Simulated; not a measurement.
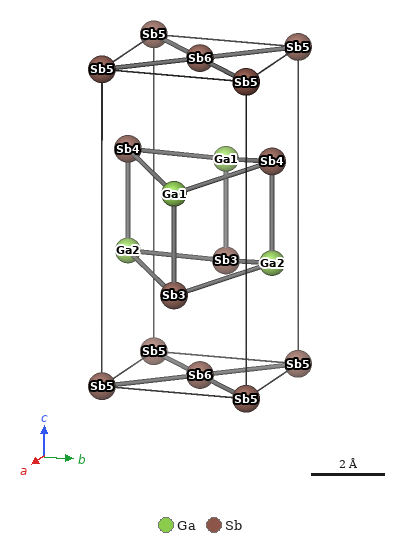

The structure as given in the input (ball-and-stick view of the cell of the calculation, seen slightly off an axis; atoms are numbered from 1 in the order of the input). Near neighbours in the crystal (not all of them lie inside the picture): Ga has 5 Sb at 2.89 to 3.05 Å; Sb has 5 Ga at 2.89 to 3.05 Å; Sb has 4 Sb at 2.99 Å.

# GaSb2: single-point calculation

The run: single-point calculation of GaSb2 (P4/nmm, 6 atoms in the cell). Method and program: DFT, PBE, plane waves, PAW, no spin polarisation.

The structure was made by a generator, so it may or may not be a known phase. Some settings of this run were made unusual or wrong on purpose. Figures and captions count atoms from 1; the log counts them from 0 in places.

Input:
```yaml
crystal:
  lattice:
    - [4.2260331371, 0.0, 0.0]
    - [0.0, 4.2260331371, 0.0]
    - [0.0, 0.0, 9.0069725724]
  atoms:
    - { symbol: Ga, position: [0.0, 0.5, 0.6268356206] }
    - { symbol: Ga, position: [0.5, 0.0, 0.3731643794] }
    - { symbol: Sb, position: [0.0, 0.5, 0.3061998299] }
    - { symbol: Sb, position: [0.5, 0.0, 0.6938001701] }
    - { symbol: Sb, position: [0.0, 0.0, 0.0] }
    - { symbol: Sb, position: [0.5, 0.5, 0.0] }
basis:
  ecutwfc: 30
kpoints:
  mp_grid: { grid: [10, 10, 6] }
hamiltonian:
  xc: pbe
scf:
  occupations: { method: gaussian, width: 0.1 }
  max_iter: 60
output:
  forces: true
  eigenvalues: true
  stress: true
```

Run on 1 thread of AMD EPYC (Zen 5), 192 GiB of memory available, shared host.

Launched with:
```bash
dft run input.yaml --threads 1 --pin off --max-ram 2560MiB --backend cpu --events-out ev --progress --plain --runs-dir out
```

Log:
```
Warning: basis.ecutwfc = 30 eV is below the records' recommended 420 eV, and the density's cutoff is lower with it unless basis.ecutrho_ratio is high enough to keep the records' density cutoff: compare with a run at a higher cutoff
Engine: dft, x86_64-unknown-linux-gnu
Pseudopotentials: kind: paw
Pseudopotential: Ga, paw, valence charge 13, recommended cutoff 420 eV (normal), Ga.paw
Pseudopotential: Sb, paw, valence charge 15, recommended cutoff 420 eV (normal), Sb.paw
Functional definition: PBE
  parameter kappa = 0.804
  parameter beta = 0.06672455060314922
  exchange = pbe_x(kappa = kappa, mu = beta*pi^2/3)
  correlation = pbe_c(beta = beta)
Crystal: 6 atoms, lattice volume = 160.859 Å³
Basis set: ecut = 30 eV, 57 PW (Γ), exchange–correlation on 16×16×36 points (8 copies of the dense FFT grid, shifted against one another)
Bands: 52, of which v1, the nominal top of the filled ones, is band 43 counted from 1 (42 counted from 0)
Symmetry: 16 space group operations
Space group: P4/nmm (ITA 129), of the structure as read, at distance tolerance 5.4e-5 Å
k-points: 84 of 600
Non-local potential: Ga, projectors of the file, l = 0: 2, l = 1: 2, l = 2: 3, l = 3: 1
Non-local potential: Sb, projectors of the file, l = 0: 2, l = 1: 2, l = 2: 2, l = 3: 2
PAW form: soft (Blöchl's): semilocal exchange-correlation on the pseudo side does not see the compensation charge
PAW one-centre angular grid: Ga, 590 points (default); XC on 64 Gauss nodes
PAW one-centre angular grid: Sb, 590 points (default); XC on 64 Gauss nodes
Initial density: superposition of atomic densities (neutral atoms: chi_scale 0, normalization atom), corrected by the library's trained network
Initial wavefunctions: pseudopotential atomic-orbital guess
Functional: x = pbe(κ = 0.804, μ = 0.2195149727645171), c = pbe(β = 0.06672455060314922)
SCF iter   1: F=—  HF=-31235.569642 eV  |F-HF|=—  |Δ(HF+E_count)|=         —  Δρ=1.67e0  dr2=4.29e3  ethr=1.77e-3  ⟨swp⟩=1.0  Hψ=5052  notcnv=0
preconditioner: auto → LDOS  [metal: Δε(μ)=0.005 eV  Ē_g=11.074 eV  σ=0.100 eV  W_gap=0.03  n_scr=38 (ndim 8)  ℏωp=27.2 eV  f_vac=0.359  D(μ)=4.36/eV (n_scr^D=30)  β→1.0]
SCF iter   2: F=—  HF=-28395.790699 eV  |F-HF|=—  |Δ(HF+E_count)|=    2.84e3  Δρ=2.90e-1  dr2=2.45e2  ethr=1.77e-3  ⟨swp⟩=2.6  Hψ=13320  notcnv=0  defer=42
SCF iter   3: F=—  HF=-28246.235479 eV  |F-HF|=—  |Δ(HF+E_count)|=    1.50e2  Δρ=6.54e-2  dr2=1.21e1  ethr=1.77e-3  ⟨swp⟩=1.7  Hψ=6864  notcnv=0  defer=40
SCF iter   4: F=—  HF=-28236.976487 eV  |F-HF|=—  |Δ(HF+E_count)|=    9.26e0  Δρ=4.72e-3  dr2=5.53e-2  ethr=1.77e-3  ⟨swp⟩=1.4  Hψ=5611  notcnv=0  defer=43
SCF iter   5: F=—  HF=-28236.952169 eV  |F-HF|=—  |Δ(HF+E_count)|=   2.43e-2  Δρ=5.49e-4  dr2=2.06e-3  ethr=6.42e-5  ⟨swp⟩=1.1  Hψ=4911  notcnv=0  defer=47
SCF iter   6: F=—  HF=-28236.951511 eV  |F-HF|=—  |Δ(HF+E_count)|=   6.58e-4  Δρ=7.03e-5  dr2=1.65e-5  ethr=2.39e-6  ⟨swp⟩=2.0  Hψ=4766  notcnv=0  defer=46
SCF iter   7: F=—  HF=-28236.949994 eV  |F-HF|=—  |Δ(HF+E_count)|=   1.52e-3  Δρ=2.19e-4  dr2=1.02e-4  ethr=1.91e-8  ⟨swp⟩=3.1  Hψ=8766  notcnv=0  defer=46
SCF iter   8: F=—  HF=-28236.949980 eV  |F-HF|=—  |Δ(HF+E_count)|=   1.35e-5  Δρ=1.76e-4  dr2=6.71e-5  ethr=1.91e-8  ⟨swp⟩=1.1  Hψ=4141  notcnv=0  defer=46
SCF iter   9: F=—  HF=-28236.949953 eV  |F-HF|=—  |Δ(HF+E_count)|=   2.76e-5  Δρ=3.03e-5  dr2=2.06e-6  ethr=1.91e-8  ⟨swp⟩=2.0  Hψ=5849  notcnv=0  defer=46
SCF iter  10: F=-28236.949952 eV  HF=-28236.949952 eV  |F-HF|=1.81e-8  |Δ(HF+E_count)|=   8.52e-7  Δρ=3.77e-6  dr2=3.04e-8  ethr=1.16e-10  ⟨swp⟩=4.0  Hψ=14546  notcnv=0
SCF 1 converged in 10 iterations: F = -28236.949952 eV  dr2 = 3.04e-8
  greatest PAW one-centre occupation: 1.213 electrons in one spin orbital (limit 2), on the Sb atom at site 3 (counted from 0), in its partial waves of l = 0
```

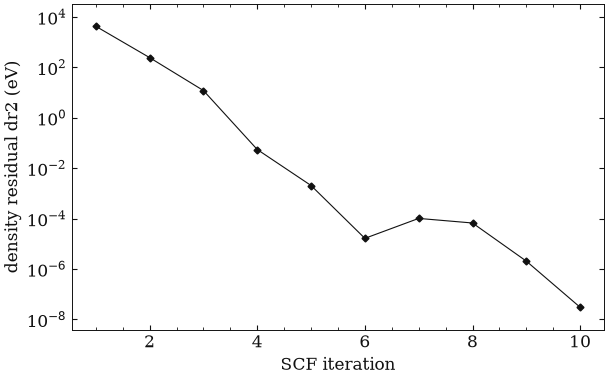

Convergence of the self-consistent field: density residual dr2 against the SCF iteration. The residual comes down, with one marked jump up, by a factor of about 6, at step 7.

```
SCF converged after 10 iterations
Free energy (F): -28236.949952 eV
Harris-Foulkes:  -28236.949952 eV  (|F-HF|=1.81e-8)
Internal energy: -28236.936041 eV  (E = F + TS)
E sigma→0 (E₀):  -28236.942996 eV
Entropy (-TS):   -0.013911 eV (-2.318 meV/atom)
Fermi energy:    26.032472 eV
--- Per-component energies (eV) ---
  E_band       = 352.416565
  E_kinetic    = 1429.542606
  E_local      = -357.469549  (includes V_loc(G=0)·N_el)
  E_nonlocal   = 392.033554
  E_hartree    = 82.772009
  E_xc         = -1231.407527
  E_vxc        = -1203.500286  (∫ρ·V_xc dr)
  E_paw        = -20084.909949  (= ΣΔE_a)
  E_vpaw       = -84.818254  (= ΣTr[D̂ρ^β])
  E_aug_tail   = 11.084234  (compensation charges beyond the density's cutoff)
  E_ewald      = -8478.581420
  E_smearing   = -0.013911  (= −TS)
  E_closure    = 0.000000  (closes the sum)
  Σ components = -28236.949952   (vs F -28236.949952, Δ=0.00e0)
--- Forces (eV/Å), atoms counted from 1 ---
  atom   1  Ga     0.00000000     0.00000000    -0.14994733
  atom   2  Ga    -0.00000000     0.00000000     0.14994733
  atom   3  Sb    -0.00000000     0.00000000   -26.71350222
  atom   4  Sb     0.00000000     0.00000000    26.71350222
  atom   5  Sb     0.00000000     0.00000000     0.00000000
  atom   6  Sb    -0.00000000     0.00000000    -0.00000000
  max |Σ_I F_I| component: 7.12e-15 eV/Å
--- Stress (GPa, compression-positive) ---
    -1757.004843       0.000000       0.000000
        0.000000   -1757.004843       0.000000
        0.000000       0.000000   -1855.533219
  P = ⅓ Tr σ = -1789.8476 GPa (-17898.476 kbar)
--- Band table (eV; the first three rows and the last of 84) ---
  k-point 0: bands = ["-35.2160", "-34.3879", "-33.9156", "-28.8446", "-24.9241", "-24.2789", "-7.8443", "-7.4620", "-7.3036", "-7.3036", "-4.3734", "-3.3278", "-3.3278", "-2.2887", "-2.2887", "-0.9288", "0.9215", "0.9215", "4.3603", "4.5907", "4.5907", "5.0584", "6.9431", "6.9431", "10.2576", "12.5021", "18.1304", "18.1401", "18.5725", "19.4795", "19.4795", "21.1567", "21.4104", "21.8576", "21.8576", "22.2222", "22.3817", "23.1684", "24.6853", "24.6853", "25.3422", "25.3938", "25.3938", "26.8489", "26.8489", "27.4640", "27.5805", "30.0020", "32.3413", "32.4977", "33.0951", "33.0951"]
  k-point 1: bands = ["-34.8572", "-34.3724", "-33.3164", "-28.8017", "-24.4424", "-23.9806", "-7.7465", "-7.2866", "-7.2866", "-4.5374", "-4.3226", "-3.3128", "-3.3128", "-2.2751", "-2.2751", "-0.7228", "0.9425", "0.9425", "4.3956", "4.5930", "4.5930", "5.8766", "6.9593", "6.9593", "10.2724", "12.5156", "18.1133", "18.1850", "19.4536", "19.4536", "19.5162", "21.2485", "21.6991", "21.9600", "21.9600", "22.3917", "23.1224", "23.9805", "24.2719", "24.2719", "25.4330", "25.8802", "25.8802", "26.8928", "26.8928", "27.5849", "29.6687", "30.0190", "32.2139", "33.2638", "33.2638", "33.6532"]
  k-point 2: bands = ["-34.8627", "-34.3259", "-33.3061", "-28.7902", "-24.4431", "-24.1758", "-7.8068", "-7.2360", "-7.2360", "-4.3793", "-4.1710", "-3.2673", "-3.2673", "-2.2344", "-2.2344", "-0.5535", "1.0044", "1.0044", "4.5345", "4.5995", "4.5995", "5.8350", "7.0093", "7.0093", "10.3164", "12.5571", "18.0848", "18.3199", "19.2549", "19.3937", "19.3937", "21.2379", "21.5846", "22.2331", "22.2331", "22.4019", "23.0286", "23.7350", "23.7350", "24.1199", "25.2360", "26.6435", "26.6435", "27.0437", "27.0437", "27.9002", "29.0883", "30.4699", "32.0474", "33.7589", "33.7589", "34.1616"]
  k-point 83: bands = ["-34.5629", "-34.5629", "-34.0763", "-34.0763", "-27.0987", "-27.0987", "-9.5055", "-9.5055", "-8.6060", "-8.6060", "-6.9416", "-6.9416", "-3.1031", "-3.1031", "-3.0347", "-3.0347", "-2.3186", "-2.3186", "0.5387", "0.5387", "1.4898", "1.4898", "1.9457", "1.9457", "13.8517", "13.8517", "14.0397", "14.0397", "17.2030", "17.2030", "19.3782", "19.3782", "19.8518", "19.8518", "20.6291", "20.6291", "22.1656", "22.1656", "23.7254", "23.7254", "24.4969", "24.4969", "25.4968", "25.4968", "28.1516", "28.1516", "29.0165", "29.0165", "30.2044", "30.2044", "31.3003", "31.3003"]
```

Outcome:

| quantity | value |
| --- | --- |
| outcome | converged |
| space group (tolerance 0.01 Å) | P4/nmm (129) |
| electrons treated | 86 |
| free energy | −28236.9500 eV |
| Fermi energy | 26.032 eV |
| gap on the k-point mesh | none (metallic) |
| pressure | −1789.85 GPa |
| largest force (length of the vector) | 26.714 eV/Å |
| wall time | 1.4 s |
| peak memory | 0.34 GiB |

A setting was made wrong on purpose: a cutoff far too low (`basis.ecutwfc`). The plane-wave basis is far from complete, so energies, forces and above all the stress are wrong. The run converged all the same; its numbers are those of the faulty input and shouldn't be used. Warnings of the run: the cutoff is below the recommended one.
